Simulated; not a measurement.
# Electron bands of HfS₂

A single layer of HfS₂ with a hexagonal cell, 2.9 Å from its lowest to its highest nuclei; a = 3.640 Å in the plane. The plot shows bands taken from a PBE calculation with spin–orbit coupling by the program (a plane-wave cutoff of 420 eV and 12 × 12 × 1 k-points). Zero is the top of the valence band.

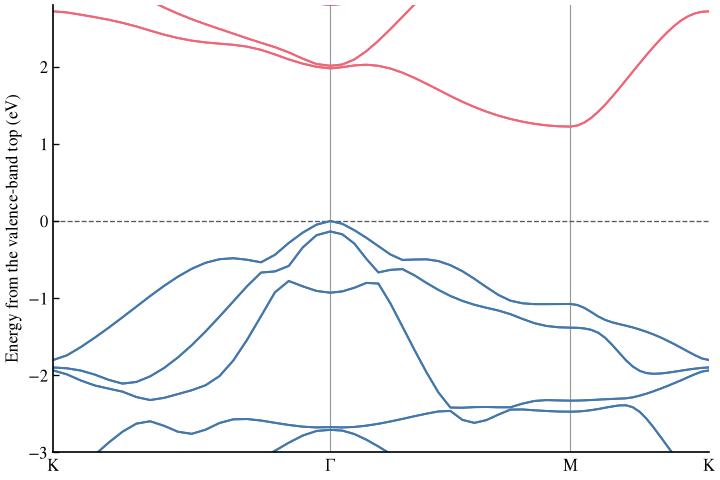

On the lines shown, the highest filled state is at Γ, the lowest empty one at M. The gap between them is 1.22 eV and indirect; the smallest vertical gap is 1.98 eV, at Γ. PBE as a rule gives too small a gap, so the measured one is probably larger.

| point | highest filled (eV) | lowest empty (eV) | difference (eV) |
| --- | --- | --- | --- |
| K | −1.80 | 2.72 | 4.52 |
| Γ | 0.00 | 1.98 | 1.98 |
| M | −1.07 | 1.22 | 2.30 |

Cost of the run (SCF and bands, PBE, spin-orbit, HfS2, 3 atoms, k-mesh 12×12×1, cutoff 420 eV): 32 s of wall time on 4 threads of Intel Xeon Platinum 8488C (Sapphire Rapids), shared host.
